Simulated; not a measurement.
# V_S (site 2) in SrAl2S4 (Cccm), charge +2

How does the lattice of SrAl2S4 (Cccm) respond to V_S (site 2) at charge +2, and which states lie at the filling edge? The model is a cell of 56 host atoms with 1 S taken out.

Method: plane-wave PAW DFT, PBEsol; relaxation and single points of a defect supercell at fixed charge in a uniform background.

## Step 1: The starting structure

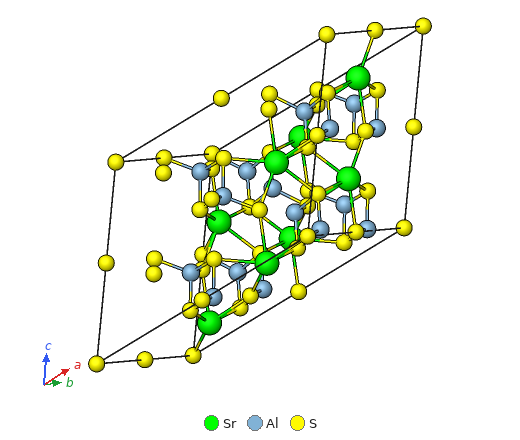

Start, viewed slightly off an axis; strontium green, aluminium light blue, sulfur yellow. Bonds to atoms that aren't drawn are left out. Some periodic images of atoms are drawn too.

The cell holds 55 atoms: 8 Sr, 16 Al and 31 S. Its edges and angles: a = 14.695 Å, b = 11.978 Å, c = 11.937 Å, α = 75.8°, β = 52.2°, γ = 52.0°. It derives from SrAl2S4 (space group Cccm). Nearest the centre at fractional (0.417, 0.417, 0.833): Al14 at 2.27 Å, Al12 at 2.27 Å, Sr8 at 3.11 Å, Sr6 at 3.11 Å, S48 at 3.44 Å, S49 at 3.45 Å, S52 at 3.45 Å, S30 at 3.75 Å. The cell carries charge +2.

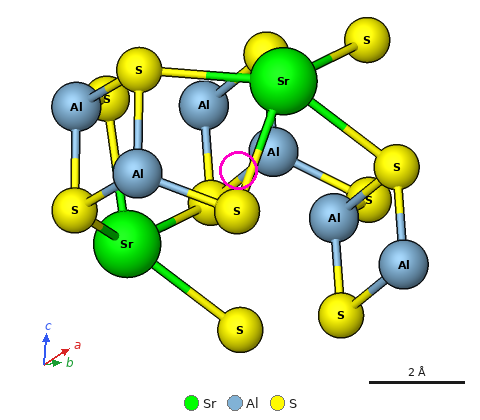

The atoms within 5 Å of the centre. A ring marks the centre wherever it is empty.

The host's dielectric constants go in as inputs: (5.15, 4.65, 4.64) for the electrons alone, (9.32, 8.46, 7.92) with the ions, computed on the host (DFPT, PBEsol).

The cell's shortest repeat is 11.8 Å.

## Step 2: Relaxation, PBEsol

The atoms start from small random displacements, which break the site symmetry. Forces are taken at the zone centre alone. The cell holds 2 electrons fewer than the neutral one, with a uniform background that keeps it neutral on the whole.

A first try with fixed occupations did not converge (60 cycles in all, 17 s). This run has a Fermi–Dirac width of 0.01 eV.

Input file qp2.relax_smeared/input.yaml:

```yaml
crystal:
  lattice:
    - [0.0, 10.36681651, 10.41477529]
    - [5.9170856, 0.0, 10.41477529]
    - [5.9170856, 10.36681651, 0.0]
  atoms:
    - { symbol: Sr, position: [0.375, 0.875, 0.125] }
    - { symbol: Sr, position: [0.375, 0.875, 0.625] }
    - { symbol: Sr, position: [0.875, 0.375, 0.125] }
    - { symbol: Sr, position: [0.875, 0.375, 0.625] }
    - { symbol: Sr, position: [0.125, 0.625, 0.375] }
    - { symbol: Sr, position: [0.125, 0.625, 0.875] }
    - { symbol: Sr, position: [0.625, 0.125, 0.375] }
    - { symbol: Sr, position: [0.625, 0.125, 0.875] }
    - { symbol: Al, position: [0.11860937, 0.88139063, 0.11981371] }
    - { symbol: Al, position: [0.11860937, 0.88139063, 0.61981371] }
    - { symbol: Al, position: [0.61860937, 0.38139063, 0.11981371] }
    - { symbol: Al, position: [0.61860937, 0.38139063, 0.61981371] }
    - { symbol: Al, position: [0.38139063, 0.61860937, 0.38018629] }
    - { symbol: Al, position: [0.38139063, 0.61860937, 0.88018629] }
    - { symbol: Al, position: [0.88139063, 0.11860937, 0.38018629] }
    - { symbol: Al, position: [0.88139063, 0.11860937, 0.88018629] }
    - { symbol: Al, position: [0.36981371, 0.13018629, 0.36860937] }
    - { symbol: Al, position: [0.36981371, 0.13018629, 0.86860937] }
    - { symbol: Al, position: [0.86981371, 0.63018629, 0.36860937] }
    - { symbol: Al, position: [0.86981371, 0.63018629, 0.86860937] }
    - { symbol: Al, position: [0.13018629, 0.36981371, 0.13139063] }
    - { symbol: Al, position: [0.13018629, 0.36981371, 0.63139063] }
    - { symbol: Al, position: [0.63018629, 0.86981371, 0.13139063] }
    - { symbol: Al, position: [0.63018629, 0.86981371, 0.63139063] }
    - { symbol: S, position: [0.32363617, 0.67636383, 0.09106716] }
    - { symbol: S, position: [0.32363617, 0.67636383, 0.59106716] }
    - { symbol: S, position: [0.82363617, 0.17636383, 0.09106716] }
    - { symbol: S, position: [0.82363617, 0.17636383, 0.59106716] }
    - { symbol: S, position: [0.17636383, 0.82363617, 0.40893284] }
    - { symbol: S, position: [0.17636383, 0.82363617, 0.90893284] }
    - { symbol: S, position: [0.67636383, 0.32363617, 0.40893284] }
    - { symbol: S, position: [0.67636383, 0.32363617, 0.90893284] }
    - { symbol: S, position: [0.34106716, 0.15893284, 0.07363617] }
    - { symbol: S, position: [0.34106716, 0.15893284, 0.57363617] }
    - { symbol: S, position: [0.84106716, 0.65893284, 0.07363617] }
    - { symbol: S, position: [0.84106716, 0.65893284, 0.57363617] }
    - { symbol: S, position: [0.15893284, 0.34106716, 0.42636383] }
    - { symbol: S, position: [0.15893284, 0.34106716, 0.92636383] }
    - { symbol: S, position: [0.65893284, 0.84106716, 0.42636383] }
    - { symbol: S, position: [0.65893284, 0.84106716, 0.92636383] }
    - { symbol: S, position: [0.41743095, 0.91743095, 0.33256905] }
    - { symbol: S, position: [0.41743095, 0.91743095, 0.83256905] }
    - { symbol: S, position: [0.91743095, 0.41743095, 0.33256905] }
    - { symbol: S, position: [0.91743095, 0.41743095, 0.83256905] }
    - { symbol: S, position: [0.08256905, 0.08256905, 0.16743095] }
    - { symbol: S, position: [0.08256905, 0.08256905, 0.66743095] }
    - { symbol: S, position: [0.58256905, 0.58256905, 0.16743095] }
    - { symbol: S, position: [0.58256905, 0.58256905, 0.66743095] }
    - { symbol: S, position: [0.08256905, 0.58256905, 0.16743095] }
    - { symbol: S, position: [0.08256905, 0.58256905, 0.66743095] }
    - { symbol: S, position: [0.58256905, 0.08256905, 0.16743095] }
    - { symbol: S, position: [0.58256905, 0.08256905, 0.66743095] }
    - { symbol: S, position: [0.41743095, 0.41743095, 0.33256905] }
    - { symbol: S, position: [0.41743095, 0.41743095, 0.83256905] }
    - { symbol: S, position: [0.91743095, 0.91743095, 0.33256905] }
    - { symbol: S, position: [0.91743095, 0.91743095, 0.83256905] }
  supercell: [1, 1, 1]
  defects: [{ vacancy: 53 }]
total_charge: 2
basis:
  ecutwfc: 420
  xc_grid: 2
hamiltonian:
  xc: pbesol
kpoints:
  mp_grid: { grid: [1, 1, 1] }
scf:
  occupations: { method: fermi_dirac, width: 0.01 }
  max_iter: 60
output:
  forces: true
  charged_corrections: { epsilon: [5.15, 4.65, 4.64], static_epsilon: [9.32, 8.46, 7.92] }
relax:
  f_tol: 0.02
  max_steps: 80
  random_displacement: { seed: 7978 }
checkpoint:
  write: "../qp2.relax_smeared.run"
  compress: false
  write_wavefunctions: true
  write_every: 100000
```

Launch:

```sh
> dft run input.yaml --threads 4 --pin off --max-ram 6594MiB --backend cpu --events-out ev --progress --plain --runs-dir out
```

Numbers of over 12 decimals in the logs are rounded to 6 here.

The log of the run:

```text
[... repeated set-up lines and file paths are left out, and long positions are rounded to six places ...]
Engine: dft, aarch64-unknown-linux-gnu
Pseudopotentials: kind: paw
Pseudopotential: Sr, paw, valence charge 10, recommended cutoff 420 eV (normal), Sr.paw
Pseudopotential: Al, paw, valence charge 3, recommended cutoff 420 eV (normal), Al.paw
Pseudopotential: S, paw, valence charge 6, recommended cutoff 420 eV (normal), S.paw
Functional definition: PBEsol
  exchange = pbesol_x
  correlation = pbesol_c
Crystal: 55 atoms, lattice volume = 1277.713 Å³
Basis set: ecut = 420 eV, 24919 PW (Γ), exchange–correlation on 200×162×160 points (8 copies of the dense FFT grid, shifted against one another)
Bands: 211, of which v1, the nominal top of the filled ones, is band 156 counted from 1 (155 counted from 0)
Symmetry: 1 space group operations
k-points: 1
Non-local potential: Sr, projectors of the file, l = 0: 3, l = 1: 2, l = 2: 2
Non-local potential: Al, projectors of the file, l = 0: 2, l = 1: 2, l = 2: 1
Non-local potential: S, projectors of the file, l = 0: 2, l = 1: 2, l = 2: 2
PAW form: soft (Blöchl's): semilocal exchange-correlation on the pseudo side does not see the compensation charge
PAW frozen core: Sr, regenerated for the run's functional, and the local potential with it (the file was generated under x = pbe(κ = 0.804, μ = 0.219515), c = pbe(β = 0.066725))
PAW frozen core: Al, regenerated for the run's functional, and the local potential with it (the file was generated under x = pbe(κ = 0.804, μ = 0.219515), c = pbe(β = 0.066725))
PAW frozen core: S, regenerated for the run's functional, and the local potential with it (the file was generated under x = pbe(κ = 0.804, μ = 0.219515), c = pbe(β = 0.066725))
PAW one-centre angular grid: Sr, 110 points (default); XC on 64 Gauss nodes
PAW one-centre angular grid: Al, 110 points (default); XC on 64 Gauss nodes
PAW one-centre angular grid: S, 110 points (default); XC on 64 Gauss nodes
Initial density: superposition of atomic densities (neutral atoms scaled as one to the charged cell's electrons: chi_scale 0, normalization atom), corrected by the library's trained network
Initial wavefunctions: pseudopotential atomic-orbital guess
Functional: x = pbesol(κ = 0.804, μ = 0.123457), c = pbesol(β = 0.046)
SCF iter   1: F=—  HF=-63851.591628 eV  |F-HF|=—  |Δ(HF+E_count)|=         —  Δρ=8.96e-3  dr2=6.63e0  ethr=1.77e-3  ⟨swp⟩=8.0  Hψ=1132  notcnv=0  defer=37
preconditioner: auto → Resta (q_TF=auto, 2.157 Å⁻¹)  ε∞=3.5  [insulator: Δε(μ)=1.367 eV  Ē_g=11.307 eV  σ=0.010 eV  W_gap=1.00  n_scr=192 (ndim 8)  ℏωp=17.9 eV  f_vac=0.038  D(μ)=0.00/eV (n_scr^D=0)  ε∞_Penn≈3.5]
SCF iter   2: F=—  HF=-63849.933170 eV  |F-HF|=—  |Δ(HF+E_count)|=    1.66e0  Δρ=4.95e-3  dr2=1.30e0  ethr=1.77e-3  ⟨swp⟩=3.0  Hψ=259  notcnv=0  defer=47
SCF iter   3: F=—  HF=-63850.431378 eV  |F-HF|=—  |Δ(HF+E_count)|=   4.98e-1  Δρ=9.38e-3  dr2=6.57e0  ethr=4.17e-4  ⟨swp⟩=4.0  Hψ=309  notcnv=0  defer=47  recentre
SCF iter   4: F=—  HF=-63849.771904 eV  |F-HF|=—  |Δ(HF+E_count)|=   6.59e-1  Δρ=3.26e-3  dr2=7.53e-1  ethr=4.17e-4  ⟨swp⟩=3.0  Hψ=259  notcnv=0  defer=46
SCF iter   5: F=—  HF=-63849.724526 eV  |F-HF|=—  |Δ(HF+E_count)|=   4.74e-2  Δρ=3.65e-3  dr2=8.98e-1  ethr=2.41e-4  ⟨swp⟩=3.0  Hψ=175  notcnv=0  defer=46
SCF iter   6: F=—  HF=-63849.708995 eV  |F-HF|=—  |Δ(HF+E_count)|=   1.55e-2  Δρ=1.64e-3  dr2=2.03e-1  ethr=2.41e-4  ⟨swp⟩=1.0  Hψ=243  notcnv=0  defer=46
SCF iter   7: F=—  HF=-63849.707743 eV  |F-HF|=—  |Δ(HF+E_count)|=   1.25e-3  Δρ=1.57e-3  dr2=1.93e-1  ethr=6.52e-5  ⟨swp⟩=2.0  Hψ=166  notcnv=0  defer=47
SCF iter   8: F=—  HF=-63849.702736 eV  |F-HF|=—  |Δ(HF+E_count)|=   5.01e-3  Δρ=5.06e-4  dr2=1.79e-2  ethr=6.18e-5  ⟨swp⟩=1.0  Hψ=164  notcnv=0  defer=47
SCF iter   9: F=—  HF=-63849.703589 eV  |F-HF|=—  |Δ(HF+E_count)|=   8.54e-4  Δρ=8.63e-4  dr2=6.29e-2  ethr=5.75e-6  ⟨swp⟩=2.0  Hψ=165  notcnv=0  defer=47
SCF iter  10: F=—  HF=-63849.702254 eV  |F-HF|=—  |Δ(HF+E_count)|=   1.34e-3  Δρ=2.72e-4  dr2=3.53e-3  ethr=5.75e-6  ⟨swp⟩=1.0  Hψ=164  notcnv=0  defer=47
SCF iter  11: F=—  HF=-63849.703300 eV  |F-HF|=—  |Δ(HF+E_count)|=   1.05e-3  Δρ=1.53e-4  dr2=1.06e-3  ethr=1.13e-6  ⟨swp⟩=1.0  Hψ=211  notcnv=0  defer=47
SCF iter  12: F=—  HF=-63849.703183 eV  |F-HF|=—  |Δ(HF+E_count)|=   1.17e-4  Δρ=3.38e-5  dr2=5.54e-5  ethr=3.39e-7  ⟨swp⟩=1.0  Hψ=164  notcnv=0  defer=47
SCF iter  13: F=-63849.703177 eV  HF=-63849.703178 eV  |F-HF|=1.56e-6  |Δ(HF+E_count)|=   4.57e-6  Δρ=5.97e-6  dr2=1.82e-6  ethr=3.21e-9  ⟨swp⟩=3.0  Hψ=635  notcnv=0
SCF 1 converged in 13 iterations: F = -63849.703177 eV  dr2 = 1.82e-6
  greatest PAW one-centre occupation: 0.986 electrons in one spin orbital (limit 2), on the Sr atom at site 5 (counted from 0), in its partial waves of l = 0
relax step   1: F+E_penalty+E_count = -63849.70317662 eV  Δ(F+E_penalty+E_count) = +0.000e0 eV  max|allowed force component| = 1.800e0 eV/Å  Δτ_max = 0.0000 Å  (13 SCF iters, dr2 threshold 1.00e-5 eV, accepted)
[... the SCF cycles and remarks between the steps are left out from here to the last step ...]
relax step   2: F+E_penalty+E_count = -63851.38723885 eV  Δ(F+E_penalty+E_count) = -1.684e0 eV  max|allowed force component| = 1.754e0 eV/Å  Δτ_max = 0.1963 Å  (7 SCF iters, dr2 threshold 1.00e-4 eV, accepted)
relax step   3: F+E_penalty+E_count = -63852.14763551 eV  Δ(F+E_penalty+E_count) = -7.604e-1 eV  max|allowed force component| = 7.329e-1 eV/Å  Δτ_max = 0.1948 Å  (6 SCF iters, dr2 threshold 1.00e-4 eV, accepted)
relax step   4: F+E_penalty+E_count = -63852.43645579 eV  Δ(F+E_penalty+E_count) = -2.888e-1 eV  max|allowed force component| = 4.571e-1 eV/Å  Δτ_max = 0.1949 Å  (6 SCF iters, dr2 threshold 9.37e-5 eV, accepted)
relax step   5: F+E_penalty+E_count = -63852.59081786 eV  Δ(F+E_penalty+E_count) = -1.544e-1 eV  max|allowed force component| = 2.757e-1 eV/Å  Δτ_max = 0.2000 Å  (6 SCF iters, dr2 threshold 3.65e-5 eV, accepted)
relax step   6: F+E_penalty+E_count = -63852.74053904 eV  Δ(F+E_penalty+E_count) = -1.497e-1 eV  max|allowed force component| = 2.235e-1 eV/Å  Δτ_max = 0.1918 Å  (6 SCF iters, dr2 threshold 2.76e-5 eV, accepted)
relax step   7: F+E_penalty+E_count = -63852.85560109 eV  Δ(F+E_penalty+E_count) = -1.151e-1 eV  max|allowed force component| = 1.503e-1 eV/Å  Δτ_max = 0.1944 Å  (6 SCF iters, dr2 threshold 1.82e-5 eV, accepted)
relax step   8: F+E_penalty+E_count = -63852.86041367 eV  Δ(F+E_penalty+E_count) = -4.813e-3 eV  max|allowed force component| = 1.299e-1 eV/Å  Δτ_max = 0.1279 Å  (6 SCF iters, dr2 threshold 1.02e-5 eV, accepted)
relax step   9: F+E_penalty+E_count = -63852.87813433 eV  Δ(F+E_penalty+E_count) = -1.772e-2 eV  max|allowed force component| = 6.995e-2 eV/Å  Δτ_max = 0.0418 Å  (5 SCF iters, dr2 threshold 7.64e-6 eV, accepted)
relax step  10: F+E_penalty+E_count = -63852.88037792 eV  Δ(F+E_penalty+E_count) = -2.244e-3 eV  max|allowed force component| = 1.677e-2 eV/Å  Δτ_max = 0.0198 Å  (5 SCF iters, dr2 threshold 1.42e-6 eV, accepted)
iter 1 solved again at ethr=1.15e-10 eV; its pass at ethr=3.10e-3 eV (dr2=3.59e-7 eV) is discarded
SCF iter   1: F=—  HF=-63852.880399 eV  |F-HF|=—  |Δ(HF+E_count)|=         —  Δρ=3.63e-6  dr2=3.59e-7  ethr=1.15e-10  ⟨swp⟩=1.0  Hψ=587  notcnv=0  defer=48
SCF iter   2: F=—  HF=-63852.880378 eV  |F-HF|=—  |Δ(HF+E_count)|=   2.07e-5  Δρ=2.04e-6  dr2=1.19e-7  ethr=1.15e-10  ⟨swp⟩=2.0  Hψ=255  notcnv=0  defer=48
SCF iter   3: F=-63852.880378 eV  HF=-63852.880378 eV  |F-HF|=3.72e-8  |Δ(HF+E_count)|=   1.71e-7  Δρ=8.67e-7  dr2=2.82e-8  ethr=3.21e-11  ⟨swp⟩=4.0  Hψ=601  notcnv=0
SCF 11 converged in 3 iterations: F = -63852.880378 eV  dr2 = 2.82e-8
relax step  11: F+E_penalty+E_count = -63852.88037806 eV  Δ(F+E_penalty+E_count) = -1.396e-7 eV  max|allowed force component| = 1.680e-2 eV/Å  Δτ_max = 0.0000 Å  (3 SCF iters, accepted)
NSCF: frozen V_eff on 1 k-points
the band table was solved once a step of the walk had ended and its energy, with any forces and stress, was formed, with the checks that follow a solve (1069 applications of the Hamiltonian). They found nothing against the state; [...]
SCF converged after 3 iterations
Free energy (F): -63852.880378 eV
Harris-Foulkes:  -63852.880378 eV  (|F-HF|=3.72e-8)
Internal energy: -63852.880378 eV  (E = F + TS)
E sigma→0 (E₀):  -63852.880378 eV
Fermi energy:    5.933219 eV
--- Per-component energies (eV) ---
  E_band       = -1035.748025
  E_kinetic    = 5657.346495
  E_local      = -10789.733222  (includes V_loc(G=0)·N_el)
  E_nonlocal   = 2670.133840
  E_hartree    = 3223.309192
  E_xc         = -4988.415904
  E_vxc        = -4473.665848  (∫ρ·V_xc dr)
  E_paw        = -46542.369981  (= ΣΔE_a)
  E_vpaw       = -546.446089  (= ΣTr[D̂ρ^β])
  E_aug_tail   = -0.000002  (compensation charges beyond the density's cutoff)
  E_ewald      = -13086.452228
  E_core_change = 3.301432  (= ΣΔE_core)
  E_smearing   = -0.000000  (= −TS)
  E_closure    = -0.000000  (closes the sum)
  E_deformation_potential = 24.214091  (in the stress; not in F)
  Σ components = -63852.880378   (vs F -63852.880378, Δ=0.00e0)
--- Forces (eV/Å), atoms counted from 1 ---
  atom   1  Sr     0.00288422     0.00032100     0.00635747
  atom   2  Sr    -0.00050991     0.00040469     0.00647193
  [... 3 atoms left out ...]
  atom   6  Sr     0.00051454     0.00178931    -0.00597580
  [... 1 atom left out ...]
  atom   8  Sr    -0.00305700    -0.00118369    -0.00356213
  [... 3 atoms left out ...]
  atom  12  Al     0.01680350    -0.00018344     0.01022436
  [... 1 atom left out ...]
  atom  14  Al    -0.01563113    -0.00043501     0.01129674
  [... 6 atoms left out ...]
  atom  21  Al    -0.00005046    -0.00175043    -0.00225540
  [... 6 atoms left out ...]
  atom  28  S      0.00039593    -0.00113210     0.00047699
  [... 1 atom left out ...]
  atom  30  S     -0.00140683     0.00211865    -0.00048256
  [... 17 atoms left out ...]
  atom  48  S     -0.00170180    -0.00092692    -0.00758859
  atom  49  S      0.00152297     0.00203910     0.00191494
  [... 2 atoms left out ...]
  atom  52  S     -0.00073327     0.00026857     0.00026941
  [... 3 atoms left out ...]
  max |Σ_I F_I| component: 4.60e-5 eV/Å
--- Charged-cell corrections in eV (Makov–Payne, q = +2.000 e, ε = [9.320, 8.460, 7.920]) ---
  F (periodic)     = -63852.880378  (uncorrected; the corrections below are reported, never added to it)
  E_corr1          = +0.892876  (monopole, q²α_M/2ε̄L, of the cell on which ε is isotropic)
  F Makov-Payne    = -63851.987502  (F + E_corr1; no measured alignment; for a localised charge, not one spread in a band: unchecked)
  no potential alignment in this run, which stands beside a crystal: run the host's input off dft write-host-input, and read the two finished runs by dft place-levels (neither reads a slab, a wire or a sheet, whose cell leaves a vacuum)
--- Band table (eV) ---
  k-point 0: bands = ["-29.4207", "-29.4196", "-29.1132", "-29.1122", [... 203 left out ...] "10.4767", "10.4940", "10.5059", "10.5375"]
--- Relaxed structure (11 steps of the walk, 11 accepted, 0 SCFs on fresh bases) ---
  F+E_penalty+E_count = -63852.88037806 eV   max|allowed force component| = 1.680e-2 eV/Å
  atoms:
    - { symbol: Sr, position: [0.366731, 0.876451, 0.141965] }
    - { symbol: Sr, position: [0.371356, 0.881701, 0.610934] }
    [... 3 atoms left out ...]
    - { symbol: Sr, position: [0.108301, 0.636537, 0.884579] }
    [... 1 atom left out ...]
    - { symbol: Sr, position: [0.636234, 0.108504, 0.871460] }
    [... 3 atoms left out ...]
    - { symbol: Al, position: [0.710644, 0.388776, 0.525778] }
    [... 1 atom left out ...]
    - { symbol: Al, position: [0.388591, 0.710746, 0.875563] }
    [... 6 atoms left out ...]
    - { symbol: Al, position: [0.125663, 0.361946, 0.134534] }
    [... 6 atoms left out ...]
    - { symbol: S, position: [0.826598, 0.181396, 0.585992] }
    [... 1 atom left out ...]
    - { symbol: S, position: [0.181243, 0.826756, 0.906690] }
    [... 17 atoms left out ...]
    - { symbol: S, position: [0.594542, 0.594636, 0.655829] }
    - { symbol: S, position: [0.080994, 0.571720, 0.169948] }
    [... 2 atoms left out ...]
    - { symbol: S, position: [0.571609, 0.081080, 0.678020] }
    [... 3 atoms left out ...]
```

Wall time 53 s (4 threads of Arm Neoverse V2, shared host); peak memory 1.3 GiB; 3.3 min of CPU time.

Relaxation path:

```csv
step,energy less that of the first step (eV),largest force component (eV/Å)
1,0.0000,1.8005
2,-1.6841,1.7543
3,-2.4445,0.7329
4,-2.7333,0.4571
5,-2.8876,0.2757
6,-3.0374,0.2235
7,-3.1524,0.1503
8,-3.1572,0.1299
9,-3.1750,0.0699
10,-3.1772,0.0168
11,-3.1772,0.0168
```

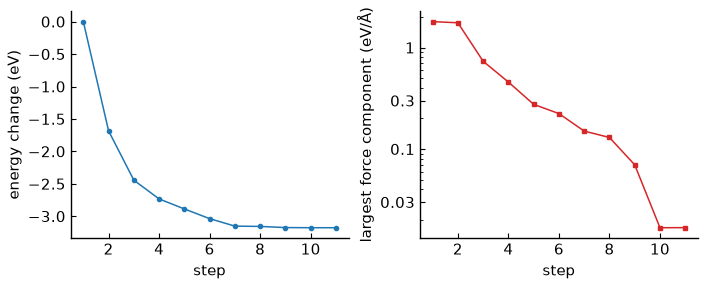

Energy and largest force along the relaxation.

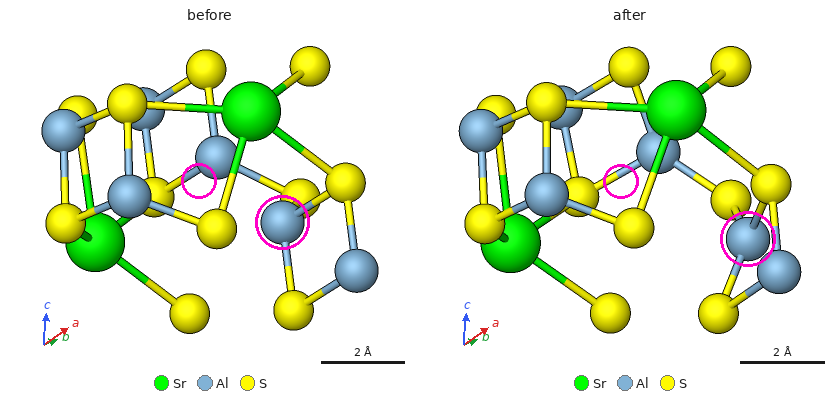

Before and after: the atoms that start within 5 Å of the centre. Al12, which moves most, is ringed if it is among them. A ring with no atom in it marks the empty centre.

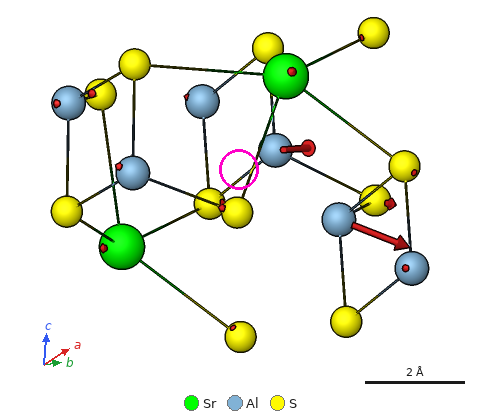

Displacements in the relaxation from the typed sites near the centre, exaggerated, the mean shift taken out; the longest in the cell stands for 1.16 Å. A ring marks the centre wherever it is empty.

The atoms that moved most (Å, from the sites as typed, ahead of the random displacement, the mean shift of all atoms taken out):

```
atom      dx      dy      dz  length
Al12  -0.515  -0.024   1.036   1.157
Al14   0.515   0.024   1.035   1.156
 S48   0.000   0.001   0.251   0.251
 Sr4   0.046   0.187   0.032   0.195
 Sr2  -0.046  -0.187   0.032   0.195
 Sr3  -0.107  -0.088  -0.070   0.155
 Sr1   0.107   0.087  -0.071   0.155
 Sr6   0.123  -0.077  -0.053   0.154
```

The largest force component ends at 0.0168 eV/Å, within the tolerance of 0.02 eV/Å. The energy fell by 3.18 eV, counted from the randomly displaced start.

The atoms nearest to the centre after the run:

```
atom  distance (Å)
 Sr6         3.249
 Sr8         3.251
Al12         3.399
Al14         3.401
 S52         3.469
 S49         3.473
 S48         3.690
 S28         3.775
 S30         3.776
 S26         3.818
 S32         3.824
```

[end of part 1 of 2]

[Logs are printed without paths, hosts, clocks, repeated set-up lines and the standing remarks that a program may print on its own settings, such as how far it seeks lower states.]

[Hosts, paths, dates, database ids (printed as entryN), source tags and the programs' standing remarks are cut or masked in the printed files.]

[A defect's name tells the site on which it was built; relaxed atoms can leave that site.]

[For some hosts the program warned that the k-mesh of the response run may be too coarse for force constants and the static dielectric constant; such warnings are not shown here.]
